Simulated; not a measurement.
**Sharvin conductance of Pa (I4/mmm)**

Aim: how many channels does Pa (I4/mmm) offer at the Fermi level, and how does that depend on direction?

Program: an electronic-structure code. Level of theory: plane-wave DFT, LDA, PAW files; ballistic transport by layer matching (Landauer), zero bias. Results are calculated unless marked as measured.

**1. Starting point**

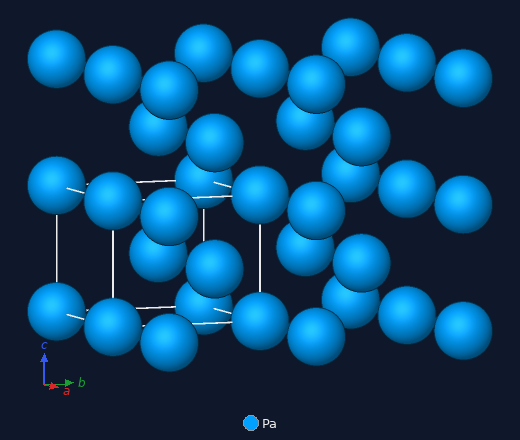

Start, viewed slightly off an axis; protactinium blue. 2×2×2 cells are drawn. This picture shows the conventional cell, with its axes. Some periodic images of atoms are drawn too.

Structure file:

```cif
data_structure
_symmetry_space_group_name_H-M 'I4/mmm'
_symmetry_Int_Tables_number 139
_cell_length_a 3.9296
_cell_length_b 3.9296
_cell_length_c 3.1681
_cell_angle_alpha 90.000
_cell_angle_beta 90.000
_cell_angle_gamma 90.000
_cell_volume 48.92
loop_
_atom_site_label
_atom_site_type_symbol
_atom_site_symmetry_multiplicity
_atom_site_Wyckoff_symbol
_atom_site_fract_x
_atom_site_fract_y
_atom_site_fract_z
_atom_site_occupancy
Pa1 Pa 2 a 0.00000 0.00000 0.00000 1
```

**2. Ground state**

A single point of the primitive cell comes first: the pressure and the density of states show where the cell and the Fermi level stand, and the states by energy give velocity sums over the whole Fermi surface.

Input file input.yaml:

```yaml
crystal:
  lattice:
    - [-1.9647934395, 1.9647934395, 1.5840513215]
    - [1.9647934395, -1.9647934395, 1.5840513215]
    - [1.9647934395, 1.9647934395, -1.5840513215]
  atoms:
    - { symbol: Pa, position: [0.0, 0.0, 0.0] }
hamiltonian:
  xc: lda
scf:
  occupations: { method: fermi_dirac, width: 0.05 }
kpoints:
  mp_grid: { grid: [16, 16, 16] }
output:
  states_by_energy: { minimum_broadening: 0.025 }
  dos: { projected: false, e_range: [-8, 6], de: 0.05 }
  forces: true
  stress: true
```

Started as:

```console
> dft run input.yaml --threads 4 --pin off --max-ram 8192MiB --backend cpu --events-out ev --progress --plain --runs-dir out
```

Numbers of over 12 decimals in the logs are rounded to 6 here.

What it wrote:

```text
band count auto-derived: 16 (N_el = 13.0; filled up to band 7; 11 by the electrons, moments and atoms)
Engine: dft, x86_64-unknown-linux-gnu
Pseudopotentials: kind: paw
Pseudopotential: Pa, paw, valence charge 13, recommended cutoff 420 eV (normal), Pa.paw
Functional definition: SPW92
  exchange = slater_x
  correlation = pw_c
Crystal: 1 atoms, lattice volume = 24.460 Å³
Basis set: ecut = 420 eV, 497 PW (Γ)
Bands: 16, of which v1, the nominal top of the filled ones, is band 7 counted from 1 (6 counted from 0)
Symmetry: 16 space group operations
Space group: I4/mmm (ITA 139), of the structure as read, at distance tolerance 2.9e-5 Å
k-points: 349 of 4096
Non-local potential: Pa, projectors of the file, l = 0: 3, l = 1: 2, l = 2: 2, l = 3: 3
PAW form: soft (Blöchl's): semilocal exchange-correlation on the pseudo side does not see the compensation charge
PAW frozen core: Pa, regenerated for the run's functional, and the local potential with it (the file was generated under x = pbe(κ = 0.804, μ = 0.219515), c = pbe(β = 0.066725))
PAW one-centre angular grid: Pa, 590 points (default); XC on 64 Gauss nodes
Initial density: superposition of atomic densities (neutral atoms: chi_scale 0, normalization atom), corrected by the library's trained network
Initial wavefunctions: pseudopotential atomic-orbital guess
Functional: x = slater, c = lda
SCF iter   1: F=—  HF=-13278.841161 eV  |F-HF|=—  |Δ(HF+E_count)|=         —  Δρ=1.14e-2  dr2=1.07e-2  ethr=1.77e-3  ⟨swp⟩=6.0  Hψ=31988  notcnv=0  defer=31
preconditioner: auto → none  [metal: Δε(μ)=0.012 eV  Ē_g=13.514 eV  σ=0.050 eV  W_gap=0.06  n_scr=4 (ndim 8)  ℏωp=24.9 eV  f_vac=0.000  D(μ)=2.47/eV (n_scr^D=34)  sad-step TF]
SCF iter   2: F=—  HF=-13278.840806 eV  |F-HF|=—  |Δ(HF+E_count)|=   3.56e-4  Δρ=6.33e-3  dr2=3.42e-3  ethr=8.24e-5  ⟨swp⟩=1.6  Hψ=8801  notcnv=0  defer=48
SCF iter   3: F=—  HF=-13278.840794 eV  |F-HF|=—  |Δ(HF+E_count)|=   1.20e-5  Δρ=5.46e-4  dr2=5.93e-5  ethr=2.63e-5  ⟨swp⟩=2.3  Hψ=7094  notcnv=0  defer=48
SCF iter   4: F=—  HF=-13278.840780 eV  |F-HF|=—  |Δ(HF+E_count)|=   1.38e-5  Δρ=1.61e-4  dr2=5.45e-6  ethr=4.56e-7  ⟨swp⟩=2.6  Hψ=7256  notcnv=0  defer=48
iter 5 did not close the SCF: its close was put off for the readings that it lacked (scf_convergence_deferred on its scf_iter line)
SCF iter   5: F=-13278.840778 eV  HF=-13278.840778 eV  |F-HF|=2.58e-8  |Δ(HF+E_count)|=   1.59e-6  Δρ=1.75e-5  dr2=5.44e-8  ethr=4.19e-8  ⟨swp⟩=2.2  Hψ=6843  notcnv=0  defer=48
SCF iter   6: F=-13278.840778 eV  HF=-13278.840778 eV  |F-HF|=6.91e-11  |Δ(HF+E_count)|=   4.69e-9  Δρ=1.44e-6  dr2=2.47e-10  ethr=4.18e-10  ⟨swp⟩=5.8  Hψ=21909  notcnv=0
SCF 1 converged in 6 iterations: F = -13278.840778 eV  dr2 = 2.47e-10
  greatest PAW one-centre occupation: 0.986 electrons in one spin orbital (limit 2), on the Pa atom at site 0 (counted from 0), in its partial waves of l = 0
NSCF: frozen V_eff on 8 k-points
SCF converged after 6 iterations
Free energy (F): -13278.840778 eV
Harris-Foulkes:  -13278.840778 eV  (|F-HF|=6.91e-11)
Internal energy: -13278.820790 eV  (E = F + TS)
E sigma→0 (E₀):  -13278.830784 eV
Entropy (-TS):   -0.019988 eV (-19.988 meV/atom)
Fermi energy:    20.224371 eV
--- Per-component energies (eV) ---
  E_band       = 64.046068
  E_kinetic    = 252.423474
  E_local      = -281.457119  (includes V_loc(G=0)·N_el)
  E_nonlocal   = 194.771659
  E_hartree    = 92.164503
  E_xc         = -235.668218
  E_vxc        = -181.199227  (∫ρ·V_xc dr)
  E_paw        = -12093.034819  (= ΣΔE_a)
  E_vpaw       = -104.821446  (= ΣTr[D̂ρ^β])
  E_aug_tail   = 0.000004  (compensation charges beyond the density's cutoff)
  E_ewald      = -1208.292470
  E_core_change = 0.272197  (= ΣΔE_core)
  E_smearing   = -0.019988  (= −TS)
  E_closure    = 0.000000  (closes the sum)
  Σ components = -13278.840778   (vs F -13278.840778, Δ=0.00e0)
--- Forces (eV/Å), atoms counted from 1 ---
  atom   1  Pa    -0.00000000     0.00000000     0.00000000
  max |Σ_I F_I| component: 6.90e-31 eV/Å
--- Stress (GPa, compression-positive) ---
       -6.510587       0.000000       0.000000
        0.000000      -6.510587      -0.000000
        0.000000       0.000000      -6.093639
  P = ⅓ Tr σ = -6.3716 GPa (-63.716 kbar)
--- Band table (eV; the first three rows and the last of 349) ---
  k-point 0: bands = [... 3 lower, 4.3009, 15.6411, 19.8485, 19.8485, 19.9115, 20.9048, 22.0846, 22.0846, ... 5 higher]
  k-point 1: bands = [... 3 lower, 4.2672, 15.8749, 19.6496, 19.8415, 20.1761, 20.9209, 22.0723, 22.0812, ... 5 higher]
  k-point 2: bands = [... 3 lower, 4.1724, 16.4443, 19.5460, 19.8219, 20.5053, 20.9691, 22.0782, 22.1016, ... 5 higher]
  k-point 348: bands = [... 3 lower, 2.6119, 16.1287, 16.9215, 20.7708, 21.3730, 21.3730, 21.7010, 22.5072, ... 5 higher]
```

Wall time 3.2 min (4 threads of Intel Xeon 6975P-C (Granite Rapids), shared host); peak memory 1.7 GiB.

This step gave:

* free energy: -13278.8408 eV
* energy at zero smearing: -13278.8308 eV
* Fermi energy: 20.22 eV
* pressure: -6.372 GPa

The density of states has structure finer than the step of the table below, so its rows give means over 0.5 eV, whole bins alone (the curve runs from -8 to 1.85 eV). Peaks (eV: height): -0.90: 2.48, 0.85: 5.51, 1.00: 6.67, 1.50: 4.81.

Cut short of the highest computed levels, where the bands run out. Table of density of states by energy, zero at the Fermi level; means over each step:

```
energy (eV)  density of states (states/eV a cell)
       -5.0                                     0
       -4.5                               0.00520
       -4.0                                0.0481
       -3.5                                 0.192
       -3.0                                 0.630
       -2.5                                  1.41
       -2.0                                  1.42
       -1.5                                  1.36
       -1.0                                  2.04
       -0.5                                  1.80
        0.0                                  2.62
        0.5                                  3.18
        1.0                                  4.54
        1.5                                  3.94
```

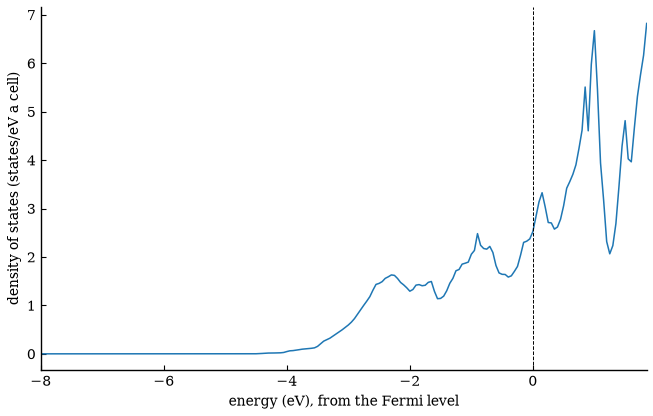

Density of states, plotted against energy.

The pressure of -6.4 GPa shows that this functional would shrink the cell, by an amount that the stiffness sets; the lattice is kept as given.

**3. Current along the normal of (001)**

System of this step: Pa. It takes space group I4/mmm (No. 139, tetragonal). Conventional cell: a = 3.930 Å, b = 3.930 Å, c = 3.168 Å, α = 90.00°, β = 90.00°, γ = 90.00°. Pa has 10 Pa at 3.17 to 3.20 Å nearest. built on the (0 0 1) plane.

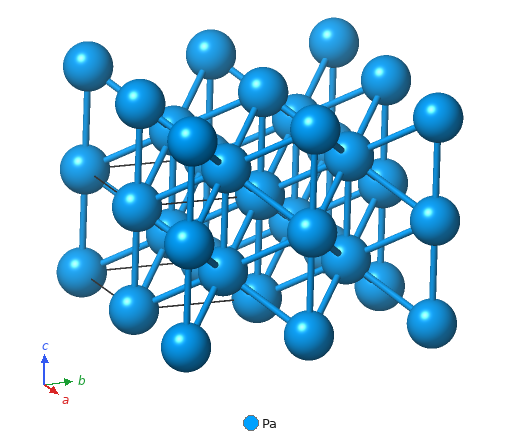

The cell of this step (protactinium blue). 2×2×2 cells are drawn. Some periodic images of atoms are drawn too.

Input file input.yaml:

```yaml
crystal:
  lattice:
    - [3.929586879, 0.0, 0.0]
    - [0.0, 3.929586879, 0.0]
    - [0.0, 0.0, 3.168102643]
  atoms:
    - { symbol: Pa, position: [0.0, 0.0, 0.0] }
    - { symbol: Pa, position: [0.5, 0.5, 0.5] }
hamiltonian:
  xc: lda
scf:
  occupations: { method: fermi_dirac, width: 0.05 }
kpoints:
  mp_grid: { grid: [10, 10, 12] }
output:
  transmission:
    leads: [[0, 0]]
    kmesh: [18, 18]
    e_range: [-0.27, 0.27]
    de: 0.036
```

What it wrote:

```text
[...]
Crystal: 2 atoms, lattice volume = 48.921 Å³
Basis set: ecut = 420 eV, 979 PW (Γ)
Bands: 31, of which v1, the nominal top of the filled ones, is band 13 counted from 1 (12 counted from 0)
Symmetry: 32 space group operations
[...]
k-points: 147 of 1200
[...]
SCF iter   1: F=—  HF=-26557.674281 eV  |F-HF|=—  |Δ(HF+E_count)|=         —  Δρ=1.14e-2  dr2=2.18e-2  ethr=1.77e-3  ⟨swp⟩=5.2  Hψ=18865  notcnv=0  defer=363
[...]
SCF iter   6: F=-26557.673513 eV  HF=-26557.673513 eV  |F-HF|=1.72e-9  |Δ(HF+E_count)|=   2.67e-8  Δρ=2.37e-6  dr2=3.22e-9  ethr=3.85e-10  ⟨swp⟩=6.5  Hψ=13522  notcnv=0
SCF 1 converged in 6 iterations: F = -26557.673513 eV  dr2 = 3.22e-9
[...]
transmission: 36 of 330 steps passed
transmission: 66 of 330 steps passed
[...]
transmission: 330 of 330 steps passed
SCF converged after 6 iterations
Free energy (F): -26557.673513 eV
[...]
Internal energy: -26557.627760 eV  (E = F + TS)
E sigma→0 (E₀):  -26557.650637 eV
Entropy (-TS):   -0.045753 eV (-22.877 meV/atom)
Fermi energy:    20.229008 eV
[...]
--- Band table (eV; the first three rows and the last of 147) ---
  k-point 0: bands = [... 9 lower, 16.1297, 16.9198, 19.8485, 19.8485, 19.9116, 20.7711, 20.9049, 21.3730, ... 14 higher]
  k-point 1: bands = [... 9 lower, 16.2024, 17.3220, 19.7584, 19.7584, 19.9032, 20.7412, 20.8252, 21.3491, ... 14 higher]
  k-point 2: bands = [... 9 lower, 16.7796, 18.3865, 19.5465, 19.5465, 19.8876, 20.5886, 20.6564, 21.2617, ... 14 higher]
  k-point 146: bands = [... 9 lower, 20.2336, 20.2336, 20.2336, 20.7689, 20.7689, 20.8621, 20.8621, 21.6014, ... 14 higher]
--- Transmission ---
  basis      : 137 plane waves across, 6 finite elements along
  points     : 55, standing for a mesh of 18 x 18
  filling    : by the input's occupations and mesh, since the crystals that have channels conduct as metals do. If one of these is a semiconductor, that mesh has misplaced its level
  energies   : 16 from -0.270000 to 0.270000 eV about the Fermi level, 0.036000 eV apart; the leads are filled to 0.000000 eV, and channels, transmission and decay are at 0.018000 eV
  crystal 0  : Pa2, at the sites [0, 0], period 3.1681 Å: whole cells are its period
    offset         : up to 0.0000 Å between an atom of the period and one for which it stands
    filled         : 2.3 meV over the level at which it is neutral
    channels       : 4.203704e0 a spin
    conductance    : 2.0261e15 S/m² at 300 K; may be off by some 0.0 % by where its bands' edges are placed, 5.7 % from the k-mesh, 0.0 % from the distance to neutral
```

It took 78 s on 4 threads; peak memory 0.51 GiB; 3.1 min of CPU time.

This step gave:

```
free energy                                : -26557.6735 eV
energy at zero smearing                    : -26557.6506 eV
Fermi energy                               : 20.23 eV
cell area                                  : 15.44 Å²
ballistic conductance of the lead          : 2.03e15 S/m²
estimated errors of the lead's conductance : 0, 5.7, 0 % (band edges, k-mesh, distance from neutral)
lead conductance per cell                  : 4.038 G₀
```

Per spin. Table of open channels, zone mean, lead by energy, zero at the Fermi level:

```
energy (eV)  open channels, zone mean, lead
     -0.270                            3.45
     -0.234                            3.62
     -0.198                            3.66
     -0.162                            3.61
     -0.126                            3.75
     -0.090                            3.88
     -0.054                            3.99
     -0.018                            4.04
      0.018                            4.20
      0.054                            3.91
      0.090                            3.99
      0.126                            3.86
      0.162                            3.92
      0.198                            3.94
      0.234                            3.57
      0.270                            3.44
```

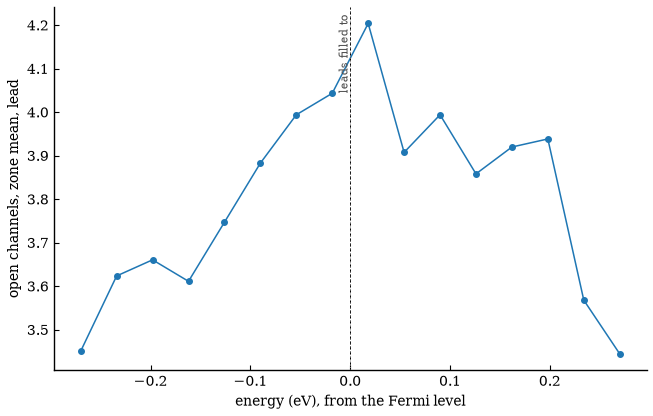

Open channels, zone mean, lead against energy.

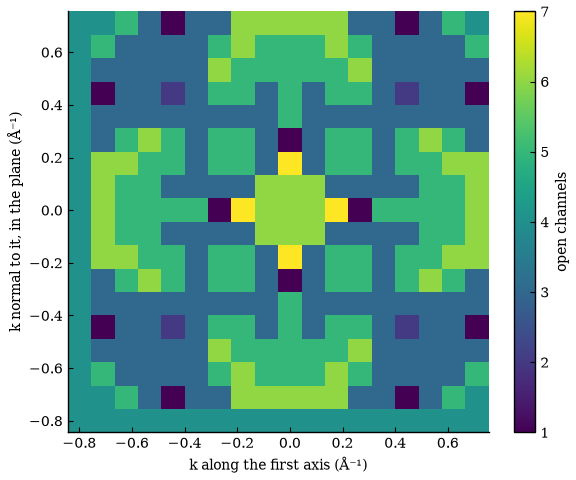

Open channels over k1 and k2. At -0.0180 eV from the Fermi level (the log's summary may quote the solved energy on the other side of it).

K parallel (0, 0); listed up to 1.5 Å⁻¹. Table of Im kz of the slowest decaying states by energy, zero at the Fermi level:

```
energy (eV)  decay 1 (Å⁻¹)  decay 2 (Å⁻¹)  decay 3 (Å⁻¹)  decay 4 (Å⁻¹)
     -0.270          0.173          0.311          0.806           1.17
     -0.234          0.197          0.379          0.797           1.16
     -0.198          0.218          0.424          0.787           1.16
     -0.162          0.237          0.456          0.777           1.15
     -0.126          0.253          0.482          0.768           1.14
     -0.090          0.269          0.503          0.758           1.13
     -0.054          0.283          0.520          0.748           1.12
     -0.018          0.296          0.534          0.738           1.12
      0.018          0.308          0.546          0.728           1.11
      0.054          0.320          0.557          0.718           1.10
      0.090          0.331          0.565          0.708           1.09
      0.126          0.341          0.573          0.698           1.08
      0.162          0.352          0.580          0.688           1.07
      0.198          0.361          0.585          0.678           1.06
      0.234          0.371          0.590          0.668           1.05
      0.270          0.380          0.594          0.658           1.04
```

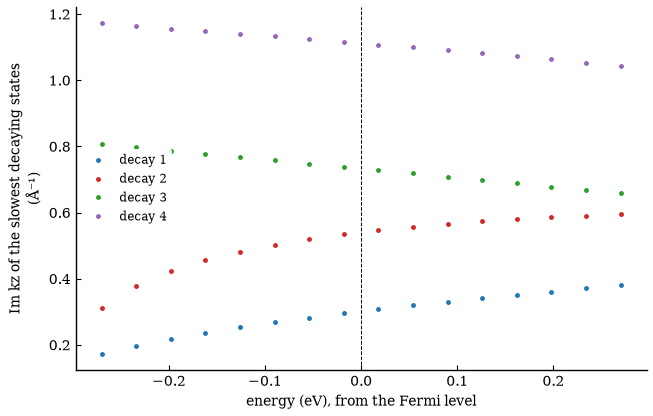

Im kz of the slowest decaying states, plotted against energy.

The program's largest error estimate for it is 5.7 %, from the k-mesh.

By hand: G/A = G0 N/A = 7.748×10⁻⁵ S × 4.038 / 15.44×10⁻²⁰ m² = 2.03×10¹⁵ S/m², with N the thermal mean of the channels per spin.

**4. Current along the normal of (100)**

The cell is set up so that its first two vectors span the (100) plane. A perfect crystal passes every channel, so the count of right-moving states at the Fermi level is the result.

This run holds the same structure in another cell (b 3.930 → 3.168 Å, c 3.168 → 3.930 Å).

Input file input.yaml:

```yaml
crystal:
  lattice:
    - [3.929586879, 0.0, 0.0]
    - [0.0, 3.168102643, 0.0]
    - [0.0, 0.0, 3.929586879]
  atoms:
    - { symbol: Pa, position: [0.0, 0.0, 0.0] }
    - { symbol: Pa, position: [0.5, 0.5, 0.5] }
hamiltonian:
  xc: lda
scf:
  occupations: { method: fermi_dirac, width: 0.05 }
kpoints:
  mp_grid: { grid: [10, 12, 10] }
output:
  transmission:
    leads: [[0, 0]]
    kmesh: [18, 24]
    e_range: [-0.27, 0.27]
    de: 0.036
```

What it wrote:

```text
[...]
Crystal: 2 atoms, lattice volume = 48.921 Å³
Basis set: ecut = 420 eV, 979 PW (Γ)
Bands: 31, of which v1, the nominal top of the filled ones, is band 13 counted from 1 (12 counted from 0)
Symmetry: 32 space group operations
[...]
k-points: 147 of 1200
[...]
SCF iter   1: F=—  HF=-26557.674256 eV  |F-HF|=—  |Δ(HF+E_count)|=         —  Δρ=1.14e-2  dr2=2.18e-2  ethr=1.77e-3  ⟨swp⟩=5.2  Hψ=18881  notcnv=0  defer=363
[...]
SCF iter   6: F=-26557.673513 eV  HF=-26557.673513 eV  |F-HF|=1.59e-9  |Δ(HF+E_count)|=   2.70e-8  Δρ=2.30e-6  dr2=2.98e-9  ethr=3.85e-10  ⟨swp⟩=6.5  Hψ=13597  notcnv=0
SCF 1 converged in 6 iterations: F = -26557.673513 eV  dr2 = 2.98e-9
[...]
transmission: 91 of 910 steps passed
transmission: 182 of 910 steps passed
[...]
transmission: 910 of 910 steps passed
SCF converged after 6 iterations
Free energy (F): -26557.673513 eV
[...]
Internal energy: -26557.627760 eV  (E = F + TS)
E sigma→0 (E₀):  -26557.650637 eV
Entropy (-TS):   -0.045753 eV (-22.877 meV/atom)
Fermi energy:    20.229009 eV
[...]
--- Band table (eV; the first three rows and the last of 147) ---
  k-point 0: bands = [... 9 lower, 16.1297, 16.9198, 19.8485, 19.8485, 19.9116, 20.7711, 20.9049, 21.3730, ... 14 higher]
  k-point 1: bands = [... 9 lower, 16.3225, 16.9925, 19.6713, 19.7518, 20.2545, 20.7896, 20.9260, 21.3393, ... 14 higher]
  k-point 2: bands = [... 9 lower, 16.8113, 17.2659, 19.4862, 19.6538, 20.7104, 20.8465, 20.9938, 21.2338, ... 14 higher]
  k-point 146: bands = [... 9 lower, 20.2336, 20.2336, 20.2336, 20.7689, 20.7689, 20.8621, 20.8621, 21.6014, ... 14 higher]
--- Transmission ---
  basis      : 115 plane waves across, 7 finite elements along
  points     : 130, standing for a mesh of 18 x 24
[...]
crystal 0  : Pa2, at the sites [0, 0], period 3.9296 Å: whole cells are its period
[...]
filled         : 2.5 meV over the level at which it is neutral
    channels       : 3.398148e0 a spin
[...]
slowest decay  : 0.0183 /Å at (0.5000, 0.5000)
```

It took 2.3 min on 4 threads; peak memory 0.52 GiB.

Numbers from this step:

| Item | Value |
| --- | --- |
| cell area | 12.45 Å² |
| ballistic conductance of the lead | 2.08e15 S/m² |
| estimated errors of the lead's conductance | 0, 4, 0.1 % (band edges, k-mesh, distance from neutral) |
| lead conductance per cell | 3.347 G₀ |

Per spin. The open channels, zone mean, lead by energy, zero at the Fermi level:

```
energy (eV)  open channels, zone mean, lead
     -0.270                            2.67
     -0.234                            2.79
     -0.198                            2.97
     -0.162                            3.08
     -0.126                            3.18
     -0.090                            3.19
     -0.054                            3.27
     -0.018                            3.31
      0.018                            3.40
      0.054                            3.39
      0.090                            3.46
      0.126                            3.44
      0.162                            3.37
      0.198                            3.15
      0.234                            2.98
      0.270                            2.88
```

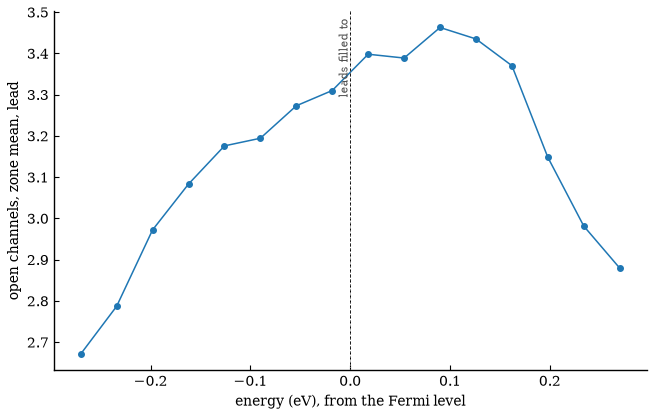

Open channels, zone mean, lead against energy.

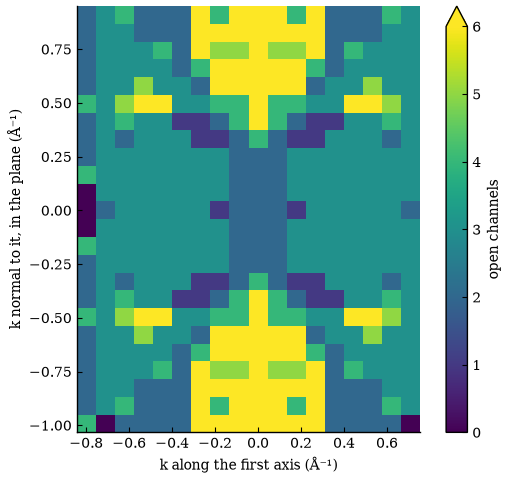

Open channels over k1 and k2. At -0.0180 eV from the Fermi level (the log's summary may quote the solved energy on the other side of it).

K parallel (0, 0); listed up to 1.5 Å⁻¹. The Im kz of the slowest decaying states by energy, zero at the Fermi level:

```
energy (eV)  decay 1 (Å⁻¹)  decay 2 (Å⁻¹)  decay 3 (Å⁻¹)  decay 4 (Å⁻¹)
     -0.270         0.0902          0.167          0.736           1.18
     -0.234         0.0939          0.192          0.731           1.17
     -0.198         0.0972          0.213          0.726           1.16
     -0.162          0.100          0.232          0.720           1.15
     -0.126          0.102          0.250          0.714           1.14
     -0.090          0.104          0.266          0.709           1.13
     -0.054          0.106          0.281          0.703           1.12
     -0.018          0.107          0.294          0.697           1.10
      0.018          0.108          0.308          0.691           1.09
      0.054          0.109          0.320          0.684           1.08
      0.090          0.109          0.332          0.678          0.956
      0.126          0.109          0.343          0.671          0.881
      0.162          0.108          0.354          0.664          0.821
      0.198          0.107          0.364          0.657          0.765
      0.234          0.105          0.374          0.649          0.712
      0.270          0.103          0.383          0.641          0.660
```

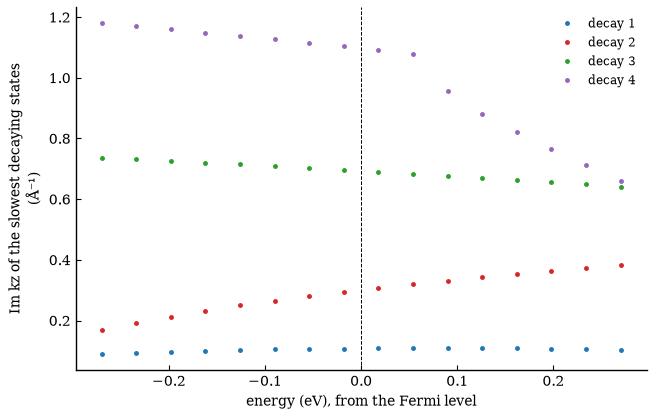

Im kz of the slowest decaying states against energy.

The ballistic conductance of the lead is 2.1e15 S/m², 2.8 % over the 2.0e15 S/m² of the last finished run, within the error estimates, leads' steps apart, of 5.7 and 4 %.

[end of part 1 of 2]

[Logs are printed without paths, hosts, clocks, repeated set-up lines and the standing remarks that a program may print on its own settings, such as how far it seeks lower states.]

[Hosts, paths, dates, database ids (printed as entryN), source tags and the programs' standing remarks are cut or masked in the printed files.]
